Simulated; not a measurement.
**WSe2: a changed input and its effect**

System: WSe2 (P3m1, 9 atoms in the cell).
Method of the first run: DFT r2SCAN, scalar-relativistic, plane waves, PAW, no spin polarisation.

The structure derives from a Materials Project entry. Text and figures count atoms from 1; the logs count them from 0 in places.

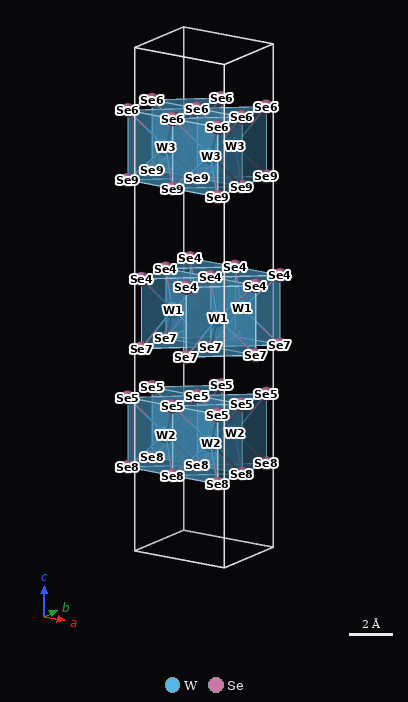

Fig. 1: The structure (polyhedral view of the 2 × 2 repeat of the cell, with the vacuum cut short, seen slightly off an axis; polyhedra are completed across the faces of the cell; atoms are numbered from 1 in the order of the input). An atom can appear more than once, as a periodic image.

### Input, the first run
```yaml
crystal:
  lattice:
    - [3.3144241466, 0.0, 0.0]
    - [-1.6572120733, 2.8703755099, 0.0]
    - [0.0, 0.0, 29.8000909728]
  atoms:
    - { symbol: W, position: [0.6666666667, 0.3333333333, -0.0134227778] }
    - { symbol: W, position: [0.3333333333, 0.6666666667, 0.7766509852] }
    - { symbol: W, position: [0.3333333333, 0.6666666667, 0.2367719264] }
    - { symbol: Se, position: [0.3333333333, 0.6666666667, 0.0424151969] }
    - { symbol: Se, position: [0.6666666667, 0.3333333333, 0.8323272423] }
    - { symbol: Se, position: [0.6666666667, 0.3333333333, 0.2925478711] }
    - { symbol: Se, position: [0.3333333333, 0.6666666667, 0.9308681451] }
    - { symbol: Se, position: [0.6666666667, 0.3333333333, 0.7209503643] }
    - { symbol: Se, position: [0.6666666667, 0.3333333333, 0.1808908689] }
basis:
  ecutwfc: 500
kpoints:
  mp_grid: { grid: [12, 12, 1] }
hamiltonian:
  xc: r2scan
scf:
  occupations: { method: gaussian, width: 0.05 }
output:
  forces: true
  stress: true
  eigenvalues: true
```

Command:
```bash
dft run input.yaml --threads 2 --pin off --max-ram 5120MiB --backend cpu --events-out ev --progress --plain --runs-dir out
```

Hardware: 2 threads of Oxide Virtual Turin-like (Zen 5), 32 GiB of memory available, shared host.

### Output, shortened to warnings, some set-up lines, iterations and results (the first run)
```
Basis set: ecut = 500 eV, 7129 PW (Γ), exchange–correlation on 100×100×900 points (64 copies of the dense FFT grid, shifted against one another)
Symmetry: 6 space group operations
k-points: 19 of 144 (time reversal used)
Initial density: superposition of atomic densities (neutral atoms: chi_scale 0, normalization atom), corrected by the library's trained network
[...]
SCF iter   1: F=—  HF=-64065.855959 eV  |F-HF|=—  |Δ(HF+E_count)|=         —  Δρ=4.67e-3  dr2=7.12e-2  dr2_τ=1.30e-1  ethr=1.77e-3  ⟨swp⟩=7.7  Hψ=6074  notcnv=0  defer=12
SCF iter   2: F=—  HF=-64066.027913 eV  |F-HF|=—  |Δ(HF+E_count)|=   1.72e-1  Δρ=3.01e-3  dr2=1.56e-2  dr2_τ=2.02e-3  ethr=5.16e-5  ⟨swp⟩=3.9  Hψ=4219  notcnv=0  defer=104
SCF iter   3: F=—  HF=-64066.037997 eV  |F-HF|=—  |Δ(HF+E_count)|=   1.01e-2  Δρ=1.64e-3  dr2=5.44e-3  dr2_τ=3.11e-4  ethr=1.13e-5  ⟨swp⟩=2.0  Hψ=1946  notcnv=0  defer=66
SCF iter   4: F=—  HF=-64066.042503 eV  |F-HF|=—  |Δ(HF+E_count)|=   4.51e-3  Δρ=4.01e-4  dr2=1.24e-3  dr2_τ=5.15e-5  ethr=3.94e-6  ⟨swp⟩=2.1  Hψ=2089  notcnv=0  defer=66
SCF iter   5: F=—  HF=-64066.042573 eV  |F-HF|=—  |Δ(HF+E_count)|=   7.02e-5  Δρ=1.36e-4  dr2=1.23e-4  dr2_τ=8.33e-6  ethr=8.95e-7  ⟨swp⟩=2.6  Hψ=2533  notcnv=0  defer=66
SCF iter   6: F=—  HF=-64066.042601 eV  |F-HF|=—  |Δ(HF+E_count)|=   2.85e-5  Δρ=5.58e-5  dr2=8.46e-6  dr2_τ=9.20e-7  ethr=8.95e-8  ⟨swp⟩=2.2  Hψ=1862  notcnv=0  defer=66
SCF iter   7: F=—  HF=-64066.042590 eV  |F-HF|=—  |Δ(HF+E_count)|=   1.16e-5  Δρ=1.86e-5  dr2=2.07e-6  dr2_τ=5.25e-8  ethr=6.13e-9  ⟨swp⟩=3.2  Hψ=3072  notcnv=0  defer=66
SCF iter   8: F=—  HF=-64066.042593 eV  |F-HF|=—  |Δ(HF+E_count)|=   2.85e-6  Δρ=8.67e-6  dr2=1.55e-6  dr2_τ=2.16e-8  ethr=1.50e-9  ⟨swp⟩=2.5  Hψ=2045  notcnv=0  defer=66
SCF iter   9: F=—  HF=-64066.042593 eV  |F-HF|=—  |Δ(HF+E_count)|=   2.04e-7  Δρ=4.28e-6  dr2=1.22e-7  dr2_τ=2.85e-9  ethr=1.13e-9  ⟨swp⟩=2.0  Hψ=1818  notcnv=0  defer=66
SCF iter  10: F=-64066.042593 eV  HF=-64066.042593 eV  |F-HF|=6.51e-9  |Δ(HF+E_count)|=   1.38e-7  Δρ=1.12e-6  dr2=1.01e-8  dr2_τ=2.66e-10  ethr=7.25e-11  ⟨swp⟩=10.9  Hψ=6239 …
SCF 1 converged in 10 iterations: F = -64066.042593 eV  dr2 = 1.01e-8
SCF converged after 10 iterations
Free energy (F): -64066.042593 eV
Harris-Foulkes:  -64066.042593 eV  (|F-HF|=6.51e-9)
Internal energy: -64066.042593 eV  (E = F + TS)
E sigma→0 (E₀):  -64066.042593 eV
Fermi energy:    7.098084 eV
--- Per-component energies (eV) ---
  E_band       = -3524.504300
  E_kinetic    = 2069.902837
  E_local      = -116533.926623  (includes V_loc(G=0)·N_el)
  E_nonlocal   = -3564.800340
  E_hartree    = 57505.619722
  E_xc         = -1338.963563
  E_vxc        = -1417.209691  (∫ρ·V_xc dr)
  E_paw        = -37331.208092  (= ΣΔE_a)
  E_vpaw       = 838.724060  (= ΣTr[D̂ρ^β])
  E_aug_tail   = -0.001444  (compensation charges beyond the density's cutoff)
  E_vtau       = 71.589887  (kinetic-family band-sum trace: ∫τ·v_τ [+ j·A + Jᵃ·Aᵃ] dr)
  E_ewald      = 35139.687377
  E_core_change = -12.352468  (= ΣΔE_core)
  E_smearing   = -0.000000  (= −TS)
  E_closure    = -0.000000  (closes the sum)
  Σ components = -64066.042593   (vs F -64066.042593, Δ=0.00e0)
--- Forces (eV/Å), atoms counted from 1 ---
  atom   1  W      0.00000000    -0.00000000     0.13867050
  atom   2  W     -0.00000000     0.00000000    -0.09549588
  atom   3  W      0.00000000     0.00000000    -0.04312659
  atom   4  Se    -0.00000000     0.00000000    -0.01181598
  atom   5  Se    -0.00000000    -0.00000000    -0.19855701
  atom   6  Se     0.00000000    -0.00000000    -0.02765204
  atom   7  Se     0.00000000     0.00000000     0.22198680
  atom   8  Se     0.00000000    -0.00000000    -0.02111101
  atom   9  Se     0.00000000    -0.00000000     0.03710769
  max |Σ_I F_I| component: 6.47e-6 eV/Å
--- Stress (GPa, compression-positive) ---
        0.089757       0.000000       0.000000
        0.000000       0.089757       0.000000
        0.000000       0.000000       0.525666
  P = ⅓ Tr σ = 0.2351 GPa (2.351 kbar)
```

The input of the second run differs as follows (lines with − go, lines with + come):
```diff
-    - { symbol: W, position: [0.6666666667, 0.3333333333, -0.0134227778] }
-    - { symbol: W, position: [0.3333333333, 0.6666666667, 0.7766509852] }
-    - { symbol: W, position: [0.3333333333, 0.6666666667, 0.2367719264] }
-    - { symbol: Se, position: [0.3333333333, 0.6666666667, 0.0424151969] }
-    - { symbol: Se, position: [0.6666666667, 0.3333333333, 0.8323272423] }
-    - { symbol: Se, position: [0.6666666667, 0.3333333333, 0.2925478711] }
-    - { symbol: Se, position: [0.3333333333, 0.6666666667, 0.9308681451] }
-    - { symbol: Se, position: [0.6666666667, 0.3333333333, 0.7209503643] }
-    - { symbol: Se, position: [0.6666666667, 0.3333333333, 0.1808908689] }
+    - { symbol: W, position: [0.6666666667, 0.3333333333, 0.0050335417] }
+    - { symbol: W, position: [0.3333333333, 0.6666666667, 0.7674227335] }
+    - { symbol: W, position: [0.3333333333, 0.6666666667, 0.2275436747] }
+    - { symbol: Se, position: [0.3333333333, 0.6666666667, 0.0607828993] }
+    - { symbol: Se, position: [0.6666666667, 0.3333333333, 0.8232397909] }
+    - { symbol: Se, position: [0.6666666667, 0.3333333333, 0.2832678343] }
+    - { symbol: Se, position: [0.3333333333, 0.6666666667, 0.9492358475] }
+    - { symbol: Se, position: [0.6666666667, 0.3333333333, 0.7116703275] }
+    - { symbol: Se, position: [0.6666666667, 0.3333333333, 0.1718034175] }
```

Predict how the results change.

With the same functional and potentials, the second run lies 8.2 meV per atom lower. The gap on the mesh goes from 1.27 to 1.47 eV. The pressure goes from 0.24 to 0.03 GPa. The largest force goes from 0.222 to 0.043 eV/Å. The number of SCF iterations is the same.

### Output, shortened to warnings, some set-up lines, iterations and results (the second run)
```
Basis set: ecut = 500 eV, 7129 PW (Γ), exchange–correlation on 100×100×900 points (64 copies of the dense FFT grid, shifted against one another)
Symmetry: 6 space group operations
k-points: 19 of 144 (time reversal used)
Initial density: superposition of atomic densities (neutral atoms: chi_scale 0, normalization atom), corrected by the library's trained network
[...]
SCF iter   1: F=—  HF=-64065.929058 eV  |F-HF|=—  |Δ(HF+E_count)|=         —  Δρ=4.58e-3  dr2=6.68e-2  dr2_τ=1.31e-1  ethr=1.77e-3  ⟨swp⟩=7.8  Hψ=6077  notcnv=0  defer=5
SCF iter   2: F=—  HF=-64066.101503 eV  |F-HF|=—  |Δ(HF+E_count)|=   1.72e-1  Δρ=2.99e-3  dr2=1.58e-2  dr2_τ=1.70e-3  ethr=4.84e-5  ⟨swp⟩=3.7  Hψ=4015  notcnv=0  defer=104
SCF iter   3: F=—  HF=-64066.111486 eV  |F-HF|=—  |Δ(HF+E_count)|=   9.98e-3  Δρ=1.64e-3  dr2=5.21e-3  dr2_τ=3.22e-4  ethr=1.15e-5  ⟨swp⟩=2.0  Hψ=1944  notcnv=0  defer=66
SCF iter   4: F=—  HF=-64066.116148 eV  |F-HF|=—  |Δ(HF+E_count)|=   4.66e-3  Δρ=3.98e-4  dr2=1.06e-3  dr2_τ=5.13e-5  ethr=3.77e-6  ⟨swp⟩=2.1  Hψ=2099  notcnv=0  defer=66
SCF iter   5: F=—  HF=-64066.116234 eV  |F-HF|=—  |Δ(HF+E_count)|=   8.54e-5  Δρ=1.32e-4  dr2=1.05e-4  dr2_τ=7.11e-6  ethr=7.66e-7  ⟨swp⟩=2.3  Hψ=2710  notcnv=0  defer=66
SCF iter   6: F=—  HF=-64066.116260 eV  |F-HF|=—  |Δ(HF+E_count)|=   2.65e-5  Δρ=5.21e-5  dr2=6.88e-6  dr2_τ=1.01e-6  ethr=7.60e-8  ⟨swp⟩=2.5  Hψ=1904  notcnv=0  defer=66
SCF iter   7: F=—  HF=-64066.116246 eV  |F-HF|=—  |Δ(HF+E_count)|=   1.41e-5  Δρ=1.85e-5  dr2=1.63e-6  dr2_τ=4.60e-8  ethr=4.98e-9  ⟨swp⟩=3.4  Hψ=3319  notcnv=0  defer=66
SCF iter   8: F=—  HF=-64066.116249 eV  |F-HF|=—  |Δ(HF+E_count)|=   2.35e-6  Δρ=4.92e-6  dr2=2.31e-7  dr2_τ=2.93e-9  ethr=1.18e-9  ⟨swp⟩=2.4  Hψ=2033  notcnv=0  defer=66
SCF iter   9: F=—  HF=-64066.116249 eV  |F-HF|=—  |Δ(HF+E_count)|=   3.15e-7  Δρ=3.62e-6  dr2=3.40e-7  dr2_τ=3.26e-9  ethr=7.25e-11  ⟨swp⟩=11.7  Hψ=6666  notcnv=0
SCF iter  10: F=-64066.116249 eV  HF=-64066.116249 eV  |F-HF|=5.64e-9  |Δ(HF+E_count)|=   4.83e-9  Δρ=1.20e-6  dr2=6.98e-9  dr2_τ=1.84e-10  ethr=7.25e-11  ⟨swp⟩=3.2  Hψ=5770  …
SCF 1 converged in 10 iterations: F = -64066.116249 eV  dr2 = 6.98e-9
SCF converged after 10 iterations
Free energy (F): -64066.116249 eV
Harris-Foulkes:  -64066.116249 eV  (|F-HF|=5.64e-9)
Internal energy: -64066.116249 eV  (E = F + TS)
E sigma→0 (E₀):  -64066.116249 eV
Fermi energy:    7.008102 eV
--- Per-component energies (eV) ---
  E_band       = -3524.282048
  E_kinetic    = 2069.353312
  E_local      = -115708.268383  (includes V_loc(G=0)·N_el)
  E_nonlocal   = -3564.817340
  E_hartree    = 57093.028003
  E_xc         = -1338.686869
  E_vxc        = -1416.843423  (∫ρ·V_xc dr)
  E_paw        = -37331.245133  (= ΣΔE_a)
  E_vpaw       = 838.653598  (= ΣTr[D̂ρ^β])
  E_aug_tail   = -0.001442  (compensation charges beyond the density's cutoff)
  E_vtau       = 71.603471  (kinetic-family band-sum trace: ∫τ·v_τ [+ j·A + Jᵃ·Aᵃ] dr)
  E_ewald      = 34726.874070
  E_core_change = -12.352468  (= ΣΔE_core)
  E_smearing   = -0.000000  (= −TS)
  E_closure    = 0.000000  (closes the sum)
  Σ components = -64066.116249   (vs F -64066.116249, Δ=0.00e0)
--- Forces (eV/Å), atoms counted from 1 ---
  atom   1  W      0.00000000    -0.00000000    -0.04340190
  atom   2  W      0.00000000     0.00000000     0.01840715
  atom   3  W      0.00000000     0.00000000     0.02500246
  atom   4  Se    -0.00000000     0.00000000    -0.03805987
  atom   5  Se     0.00000000    -0.00000000    -0.00598898
  atom   6  Se     0.00000000    -0.00000000     0.00532627
  atom   7  Se    -0.00000000     0.00000000    -0.00371386
  atom   8  Se     0.00000000    -0.00000000     0.01288450
  atom   9  Se     0.00000000    -0.00000000     0.02955185
  max |Σ_I F_I| component: 7.62e-6 eV/Å
--- Stress (GPa, compression-positive) ---
        0.027026       0.000000       0.000000
        0.000000       0.027026       0.000000
        0.000000       0.000000       0.050435
  P = ⅓ Tr σ = 0.0348 GPa (0.348 kbar)
```

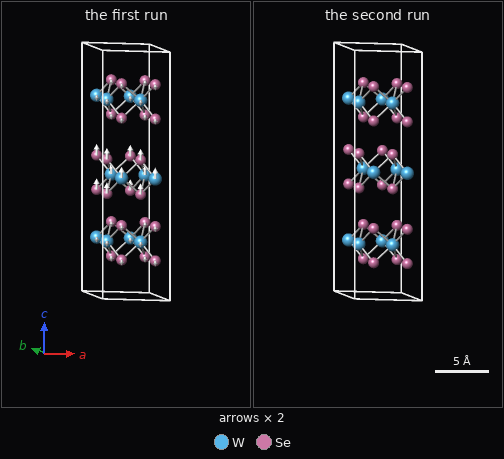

Fig. 2: The two input geometries at one scale (ball-and-stick view of the 2 × 2 repeat of the cell, with the vacuum cut short, seen slightly off an axis). The white arrows on the first give the shifts of the atoms relative to the cell, with their mean removed, magnified 2 times. The largest moves, 0.55 Å, are those of W and Se atoms. Largest moves by element: W 0.55 Å, Se 0.55 Å. (The mean shift of all atoms is removed.) The lattice vectors keep their values.

### The two runs side by side

| quantity | the first run | the second run |
| --- | --- | --- |
| outcome | converged | converged |
| free energy per atom (eV) | −7118.4492 | −7118.4574 |
| gap on the mesh (eV) | 1.27 | 1.47 |
| pressure (GPa) | 0.24 | 0.03 |
| largest force (eV/Å) | 0.222 | 0.043 |
| SCF iterations | 10 | 10 |
| irreducible k-points | 19 | 19 |
| plane waves at Γ | 7129 | 7129 |
| wall time (shared host) | 32 s | 39 s |

For both runs: Spin–orbit coupling is left out, which matters for W.
